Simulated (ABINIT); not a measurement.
# Run report: MoPd, single-point calculation

MoPd (R-3m, 2 atoms in the cell), computed with Kohn-Sham DFT of a periodic cell, PBE, JTH PAW PBE v2.0, no spin polarisation (ABINIT 10.8.3).

The structure derives from a Materials Project entry. The geometry was changed: biaxial strain of 2 %.

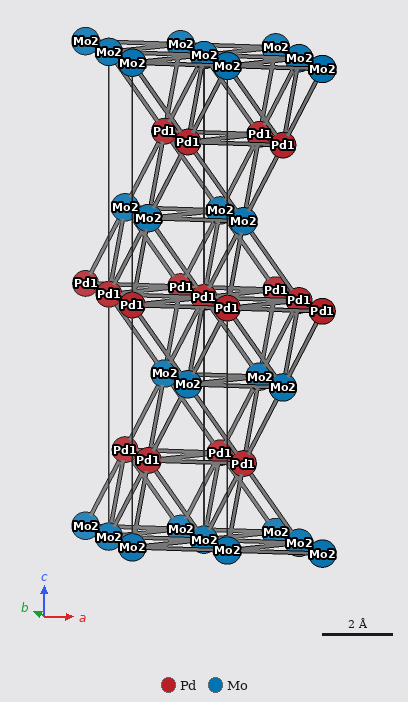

**Figure 1.** The structure (ball-and-stick view of the cell 3 times as large as that of the calculation, set on its symmetry axes, repeated 2 × 2 × 1, seen slightly off an axis; atoms are numbered from 1 in the order of the input). An atom can appear more than once, as a periodic image. Near neighbours in the periodic cell (some may lie outside the picture): Pd has 6 Mo at 2.84 Å and 6 Pd at 2.83 Å; Mo has 6 Mo at 2.83 Å and 6 Pd at 2.84 Å.

Input:
```
# Pseudopotentials
pp_dirpath "./"
pseudos "Pd.GGA_PBE-JTH.xml, Mo.GGA_PBE-JTH.xml"

# Structure
acell 9.3048860743 9.3048860743 9.3048860744
rprim
     0.2874574321     0.1659636258     0.9433049876
    -0.2874574321     0.1659636258     0.9433049876
     0.0000000000    -0.3319272516     0.9433049876
ntypat 2
znucl 46 42
natom 2
typat 1 2
xred
     0.5000000000     0.5000000000     0.5000000000
     0.0000000000     0.0000000000     0.0000000000
chkprim 0
chksymtnons 0
tolsym 1.0e-6

# Plane-wave basis
ecut 22.0
pawecutdg 44.0
pawxcdev 0

# k points
kptopt 1
ngkpt 9 9 9
nshiftk 1
shiftk 0.0 0.0 0.0

# Exchange and correlation
ixc 11

# Bands and occupations
nband 20
occopt 3
tsmear 0.00183747

# SCF cycle
nstep 100
tolvrs 1.0e-9

# Output
iomode 3
prtwf 0
prteig 0
prtebands 0
enunit 1
prtden 1
prtvha 1
prtvclmb 1
prtpot 1
```

Hardware: 1 thread of Arm Neoverse V2, 24 GiB of memory available, shared host.

Run as:
```bash
abinit run.abi > log 2>&1
```

The program's output:
```
.Version 10.8.3 of ABINIT
 Symmetries : space group R-3 m (#166); Bravais hR (rhombohedral)
================================================================================
 Values of the parameters that define the memory need of the present run
     intxc =       0    ionmov =       0      iscf =      17    lmnmax =      18
     lnmax =       6     mgfft =      40  mpssoang =       3    mqgrid =    3001
     natom =       2  nloc_mem =       2    nspden =       1   nspinor =       1
    nsppol =       1      nsym =      12    n1xccc =       1    ntypat =       2
    occopt =       3   xclevel =       2
       mpw =        1087          nfft =       64000          nkpt =          85
 PAW method is used; the additional fine FFT grid is defined by:
   mgfftf=        60    nfftf =    216000
================================================================================
================================================================================

--------------------------------------------------------------------------------
------------- Echo of variables that govern the present computation ------------
--------------------------------------------------------------------------------
 -outvars: echo values of preprocessed input variables --------
            acell      9.3048860743E+00  9.3048860743E+00  9.3048860744E+00 Bohr
              amu      1.06420000E+02  9.59400000E+01
          chkprim           0
      chksymtnons           0
             ecut      2.20000000E+01 Hartree
           enunit           1
                       outvar_i_n : Printing only first  50 k-points.
              ixc          11
                       outvar_i_n : Printing only first  50 k-points.
         kptrlatt        9    0    0      0    9    0      0    0    9
          kptrlen      4.81456558E+01
            natom           2
            nband          20
            ngfft          40      40      40
          ngfftdg          60      60      60
             nkpt          85
            nstep         100
             nsym          12
           ntypat           2
                       prtocc : prtvol=0, do not print more k-points.
           occopt           3
        pawecutdg      4.40000000E+01 Hartree
         pawxcdev           0
        prtebands           0
           prteig           0
           prtpot           1
         prtvclmb           1
           prtvha           1
            prtwf           0
            rprim      2.8745743210E-01  1.6596362580E-01  9.4330498760E-01
                      -2.8745743210E-01  1.6596362580E-01  9.4330498760E-01
                       0.0000000000E+00 -3.3192725160E-01  9.4330498760E-01
          spgroup         166
           tolsym      1.00000000E-06
           tolvrs      1.00000000E-09
           tsmear      1.83747000E-03 Hartree
            typat      1  2
           useylm           1
                       outvars : Printing only first  50 k-points.
           xangst      3.9642389799E-17 -8.7823195576E-12  6.9671567662E+00
                       0.0000000000E+00  0.0000000000E+00  0.0000000000E+00
            xcart      7.4913259696E-17 -1.6596178714E-11  1.3166018164E+01
                       0.0000000000E+00  0.0000000000E+00  0.0000000000E+00
             xred      5.0000000000E-01  5.0000000000E-01  5.0000000000E-01
                       0.0000000000E+00  0.0000000000E+00  0.0000000000E+00
            znucl       46.00000   42.00000

================================================================================

 chkinp: Checking input parameters for consistency.

================================================================================
== DATASET  1 ==================================================================

--- !DatasetInfo
iteration_state: {dtset: 1, }
dimensions: {natom: 2, nkpt: 85, mband: 20, nsppol: 1, nspinor: 1, nspden: 1, mpw: 1087, }
cutoff_energies: {ecut:  22.0, pawecutdg:  44.0, }
electrons: {nelect:   3.20000000E+01, charge:   0.00000000E+00, occopt:   3.00000000E+00, tsmear:   1.83747000E-03, }
meta: {optdriver: 0, ionmov: 0, optcell: 0, iscf: 17, paral_kgb: 0, }
...

 Exchange-correlation functional for the present dataset will be:
  GGA: Perdew-Burke-Ernzerhof functional - ixc=11
  J.P.Perdew, K.Burke, M.Ernzerhof, PRL 77, 3865 (1996)

 Real(R)+Recip(G) space primitive vectors, cartesian coordinates (Bohr,Bohr^-1):
 R(1)=  2.6747587  1.5442726  8.7773454  G(1)=  0.1869328  0.1079257  0.0379766
 R(2)= -2.6747587  1.5442726  8.7773454  G(2)= -0.1869328  0.1079257  0.0379766
 R(3)=  0.0000000 -3.0885453  8.7773454  G(3)=  0.0000000 -0.2158514  0.0379766
 Unit cell volume ucvol=  2.1753193E+02 bohr^3
 Angles (23,13,12)=  3.34115945E+01  3.34115945E+01  3.34115945E+01 degrees

 Coarse grid specifications (used for wave-functions):

 getcut: wavevector=  0.0000  0.0000  0.0000  ngfft=  40  40  40
         ecut(hartree)=     22.000   => boxcut(ratio)=   2.03705

 Fine grid specifications (used for densities):

 getcut: wavevector=  0.0000  0.0000  0.0000  ngfft=  60  60  60
         ecut(hartree)=     44.000   => boxcut(ratio)=   2.15949

--- Pseudopotential description ------------------------------------------------
- pspini: atom type   1  psp file is ./Pd.GGA_PBE-JTH.xml
 Pseudopotential format is: paw10
 basis_size (lnmax)=  6 (lmn_size= 18), orbitals=   0   0   1   1   2   2
 Spheres core radius: rc_sph= 2.51164926
 Shapefunction is SIN type: shapef(r)=[sin(pi*r/rshp)/(pi*r/rshp)]**2
 Radius for shape functions =  2.51164926
 Compensation charge density is not taken into account in XC energy/potential

- pspini: atom type   2  psp file is ./Mo.GGA_PBE-JTH.xml
 Pseudopotential format is: paw10
 basis_size (lnmax)=  6 (lmn_size= 18), orbitals=   0   0   1   1   2   2
 Spheres core radius: rc_sph= 2.20740211
 Shapefunction is SIN type: shapef(r)=[sin(pi*r/rshp)/(pi*r/rshp)]**2
 Radius for shape functions =  1.91008465
 Compensation charge density is not taken into account in XC energy/potential

   2.34378902E+03                                ecore*ucvol(ha*bohr**3)
--------------------------------------------------------------------------------

================================================================================

--- !BeginCycle
iteration_state: {dtset: 1, }
solver: {iscf: 17, nstep: 100, nline: 4, wfoptalg: 10, }
tolerances: {tolvrs: 1.00E-09, }
...

     iter   Etot(hartree)      deltaE(h)  residm     nres2
 ETOT  1  -188.16394553757    -1.882E+02 6.827E+01 5.151E+02
 ETOT  2  -198.43626494343    -1.027E+01 1.802E-01 6.612E+02
 ETOT  3  -197.67876897962     7.575E-01 2.637E-01 1.224E+02
 ETOT  4  -197.64887252389     2.990E-02 9.187E-02 1.159E+01
 ETOT  5  -197.67174593768    -2.287E-02 8.437E-02 2.910E+01
 ETOT  6  -197.65413656570     1.761E-02 1.629E-02 6.582E-01
 ETOT  7  -197.65625611499    -2.120E-03 1.384E-02 4.104E-01
 ETOT  8  -197.65714234881    -8.862E-04 3.826E-03 1.181E+00
 ETOT  9  -197.65813749985    -9.952E-04 2.309E-03 3.716E+00
 ETOT 10  -197.65669127284     1.446E-03 1.050E-03 1.197E+00
 ETOT 11  -197.65633665884     3.546E-04 5.162E-04 3.838E-01
 ETOT 12  -197.65624830981     8.835E-05 1.781E-04 1.065E-01
 ETOT 13  -197.65622963476     1.868E-05 5.215E-04 1.319E-02
 ETOT 14  -197.65623638586    -6.751E-06 2.505E-04 1.827E-02
 ETOT 15  -197.65623256874     3.817E-06 4.988E-04 1.033E-02
 ETOT 16  -197.65623324869    -6.799E-07 2.360E-04 9.320E-03
 ETOT 17  -197.65623009112     3.158E-06 4.479E-04 6.269E-04
 ETOT 18  -197.65623077316    -6.820E-07 1.787E-04 2.728E-04
 ETOT 19  -197.65623074541     2.775E-08 2.970E-04 9.282E-05
 ETOT 20  -197.65623071626     2.915E-08 1.131E-04 1.319E-05
 ETOT 21  -197.65623071652    -2.645E-10 1.750E-04 3.272E-06
 ETOT 22  -197.65623071731    -7.901E-10 6.406E-05 2.824E-07
 ETOT 23  -197.65623071810    -7.866E-10 9.404E-05 2.175E-07
 ETOT 24  -197.65623071814    -4.195E-11 3.410E-05 1.056E-08
 ETOT 25  -197.65623071815    -1.450E-11 4.849E-05 5.485E-09
 ETOT 26  -197.65623071815     9.663E-13 1.753E-05 3.072E-09
 ETOT 27  -197.65623071815    -2.274E-12 2.442E-05 3.384E-10

 At SCF step   27       nres2   =  3.38E-10 < tolvrs=  1.00E-09 =>converged.

 Cartesian components of stress tensor (hartree/bohr^3)
  sigma(1 1)=  3.88597258E-04  sigma(3 2)=  1.07505530E-12
  sigma(2 2)=  3.88597259E-04  sigma(3 1)=  0.00000000E+00
  sigma(3 3)=  1.77521376E-04  sigma(2 1)=  0.00000000E+00

--- !ResultsGS
iteration_state: {dtset: 1, }
comment   : Summary of ground state results
lattice_vectors:
- [  2.6747587,   1.5442726,   8.7773454, ]
- [ -2.6747587,   1.5442726,   8.7773454, ]
- [  0.0000000,  -3.0885453,   8.7773454, ]
lattice_lengths: [   9.30489,    9.30489,    9.30489, ]
lattice_angles: [ 33.412,  33.412,  33.412, ] # degrees, (23, 13, 12)
lattice_volume:   2.1753193E+02
convergence: {deltae: -2.274E-12, res2:  3.384E-10, residm:  2.442E-05, diffor: null, }
etotal    :  -1.97656231E+02
entropy   :   0.00000000E+00
fermie    :   4.38389423E-01
cartesian_stress_tensor: # hartree/bohr^3
- [  3.88597258E-04,   0.00000000E+00,   0.00000000E+00, ]
- [  0.00000000E+00,   3.88597259E-04,   1.07505530E-12, ]
- [  0.00000000E+00,   1.07505530E-12,   1.77521376E-04, ]
pressure_GPa:  -9.3629E+00
xred      :
- [  5.0000E-01,   5.0000E-01,   5.0000E-01, Pd]
- [  0.0000E+00,   0.0000E+00,   0.0000E+00, Mo]
cartesian_forces: # hartree/bohr
- [ -0.00000000E+00,  -0.00000000E+00,  -0.00000000E+00, ]
- [ -0.00000000E+00,  -0.00000000E+00,  -0.00000000E+00, ]
force_length_stats: {min:   0.00000000E+00, max:   0.00000000E+00, mean:   0.00000000E+00, }
...

 Integrated electronic density in atomic spheres:
 ------------------------------------------------
 Atom  Sphere_radius  Integrated_density
    1        2.51165         16.92832918
    2        2.20740         11.17781306

================================================================================

 ----iterations are completed or convergence reached----

 Mean square residual over all n,k,spin=   14.408E-09; max=  24.418E-06
 reduced coordinates (array xred) for    2 atoms
       0.500000000000      0.500000000000      0.500000000000
       0.000000000000      0.000000000000      0.000000000000
 rms dE/dt=  0.0000E+00; max dE/dt=  0.0000E+00; dE/dt below (all hartree)
    1       0.000000000000      0.000000000000      0.000000000000
    2       0.000000000000      0.000000000000      0.000000000000

 cartesian coordinates (angstrom) at end:
    1      0.00000000000000    -0.00000000000878     6.96715676623668
    2      0.00000000000000     0.00000000000000     0.00000000000000

 cartesian forces (hartree/bohr) at end:
    1     -0.00000000000000    -0.00000000000000    -0.00000000000000
    2     -0.00000000000000    -0.00000000000000    -0.00000000000000
 frms,max,avg= 0.0000000E+00 0.0000000E+00   0.000E+00  0.000E+00  0.000E+00 h/b

 cartesian forces (eV/Angstrom) at end:
    1     -0.00000000000000    -0.00000000000000    -0.00000000000000
    2     -0.00000000000000    -0.00000000000000    -0.00000000000000
 frms,max,avg= 0.0000000E+00 0.0000000E+00   0.000E+00  0.000E+00  0.000E+00 e/A
 length scales=  9.304886074300  9.304886074300  9.304886074400 bohr
              =  4.923933657228  4.923933657228  4.923933657281 angstroms
 Fermi (or HOMO) energy (eV) =  11.92918   Average Vxc (eV)= -12.34021
 Eigenvalues (   eV  ) for nkpt=  85  k points:
 kpt#   1, nband= 20, wtk=  0.00137, kpt=  0.0000  0.0000  0.0000 (reduced coord)
 -72.75706  -49.15579  -38.64611  -38.26016  -38.26016  -23.30891  -22.60896  -22.60896
   4.79723    6.70835    8.90069    8.90069    9.62184    9.62184    9.65250   11.90747
  11.90747   12.67711   14.31242   14.31242
 prteigrs : prtvol=0 or 1, do not print more k-points.

--- !EnergyTerms
iteration_state     : {dtset: 1, }
comment             : Components of total free energy in Hartree
kinetic             :  2.26669156593562E+01
hartree             :  2.75488554494161E+01
xc                  : -8.08855292316343E+00
Ewald energy        : -1.55812253672859E+02
psp_core            :  1.07744596030397E+01
local_psp           : -9.34911699290966E+01
PAW spherical_terms : -1.25380584254330E+00
internal            : -1.97655551655851E+02
'-kT*entropy'       : -6.88312406778194E-04
total_energy        : -1.97656239968258E+02
total_energy_eV     : -5.37850028970456E+03
...

--- !EnergyTermsDC
iteration_state     : {dtset: 1, }
comment             : '"Double-counting" decomposition of free energy'
band_energy         : -1.71885757012720E+01
Ewald energy        : -1.55812253672859E+02
psp_core            :  1.07744596030397E+01
xc_dc               : -2.57391167362145E+01
PAW spherical_terms : -9.69005589844146E+00
internal            : -1.97655542405748E+02
'-kT*entropy'       : -6.88312406778194E-04
total_energy_dc     : -1.97656230718154E+02
total_energy_dc_eV  : -5.37850003799644E+03
...

--- !EnergyTermsWithPAWCore
iteration_state     : {dtset: 1, }
comment             : 'Components of total free energy, including PAW core contributions'
Total energy        : -9.09503881295231E+03
Total energy DC     : -9.09503880370221E+03
Total energy (eV)   : -2.47488614061434E+05
Total energy DC (eV): -2.47488613809726E+05
...

 Cartesian components of stress tensor (hartree/bohr^3)
  sigma(1 1)=  3.88597258E-04  sigma(3 2)=  1.07505530E-12
  sigma(2 2)=  3.88597259E-04  sigma(3 1)=  0.00000000E+00
  sigma(3 3)=  1.77521376E-04  sigma(2 1)=  0.00000000E+00

-Cartesian components of stress tensor (GPa)         [Pressure= -9.3629E+00 GPa]
- sigma(1 1)=  1.14329261E+01  sigma(3 2)=  3.16292188E-08
- sigma(2 2)=  1.14329261E+01  sigma(3 1)=  0.00000000E+00
- sigma(3 3)=  5.22285921E+00  sigma(2 1)=  0.00000000E+00

== END DATASET(S) ==============================================================
================================================================================

 -outvars: echo values of variables after computation  --------
            acell      9.3048860743E+00  9.3048860743E+00  9.3048860744E+00 Bohr
           etotal     -1.9765623072E+02
            fcart     -0.0000000000E+00 -0.0000000000E+00 -0.0000000000E+00
                      -0.0000000000E+00 -0.0000000000E+00 -0.0000000000E+00
            rprim      2.8745743210E-01  1.6596362580E-01  9.4330498760E-01
                      -2.8745743210E-01  1.6596362580E-01  9.4330498760E-01
                       0.0000000000E+00 -3.3192725160E-01  9.4330498760E-01
           strten      3.8859725807E-04  3.8859725945E-04  1.7752137644E-04
                       1.0750552976E-12  0.0000000000E+00  0.0000000000E+00
           xangst      3.9642389799E-17 -8.7823195576E-12  6.9671567662E+00
                       0.0000000000E+00  0.0000000000E+00  0.0000000000E+00
             xred      5.0000000000E-01  5.0000000000E-01  5.0000000000E-01
                       0.0000000000E+00  0.0000000000E+00  0.0000000000E+00
 Calculation completed.
```

Results in brief:

- outcome: converged
- space group (tolerance 0.01 Å): R-3m (166)
- electrons treated: 32
- free energy: −5378.5000 eV
- Fermi energy: 11.929 eV
- gap on the k-point mesh: none (metallic)
- pressure: −9.36 GPa
- largest force (length of the vector): under 0.001 eV/Å
- wall time: 3.8 min
- peak memory: 0.26 GiB
